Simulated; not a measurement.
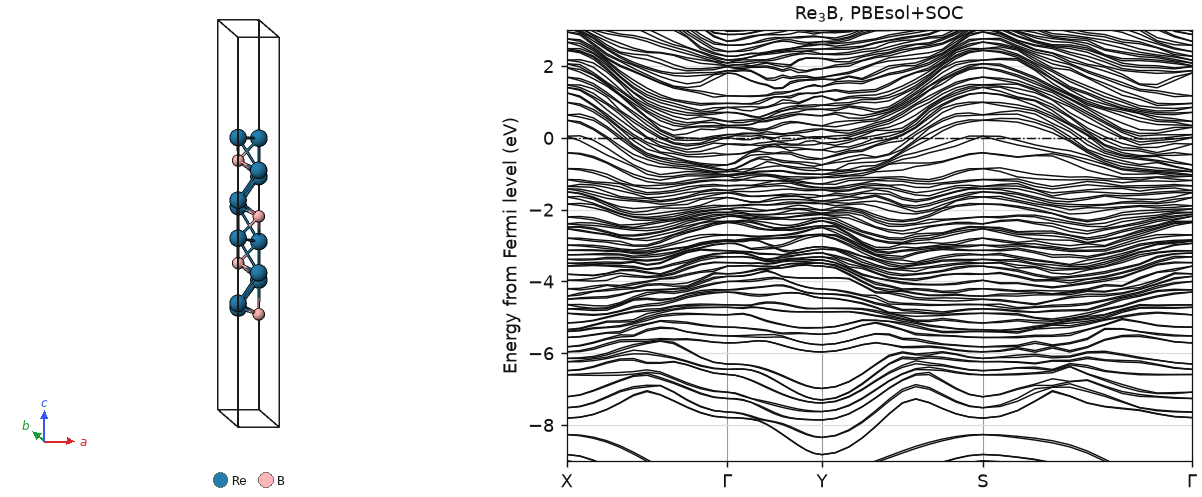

Band structure, beside the structure. Energies are counted from the Fermi level.

System: a (001) slab cut from Re$_{3}$B (Cmcm), ended by Re above and ReB below, 16 atoms in the cell.

```xyz
16
Lattice="2.8811 0.0000 0.0000 -1.4406 4.6632 0.0000 0.0000 0.0000 28.1981" Properties=species:S:1:pos:R:3 pbc="T T T"
Re    0.0004    3.6309    7.6318
B     1.4401    2.0657    7.6010
Re   -0.0008    0.9185    8.7047
Re    1.4409    3.1050    9.8070
Re    1.4402    0.4983   11.0228
B     0.0003    2.2008   11.2609
Re    1.4411    3.3634   12.5134
Re    0.0002    1.1293   13.3547
Re    0.0003    4.0115   14.8574
B     1.4407    2.3109   14.6213
Re   -0.0001    1.4146   16.0295
Re    1.4403    3.5571   17.1625
Re    1.4404    0.9307   18.3264
B    -0.0002    2.6585   18.5618
Re    1.4402    3.8646   19.8561
Re    0.0006    1.6454   20.4932
```

DFT PBEsol, spin-orbit coupling, plane waves, PAW, 13×8×1 k mesh, 420 eV cutoff, Gaussian smearing of 0.1 eV.

Question: Metal, semiconductor or insulator?

Answer: A metal: bands cross the Fermi level along this path.

The PBEsol single point with spin-orbit coupling behind this (16 atoms in its input) took 27 min of wall time on 4 threads of Intel Xeon Platinum 8488C (Sapphire Rapids), with a peak memory of 10 GiB. The host was shared, so the time is rough. The program was a development build.
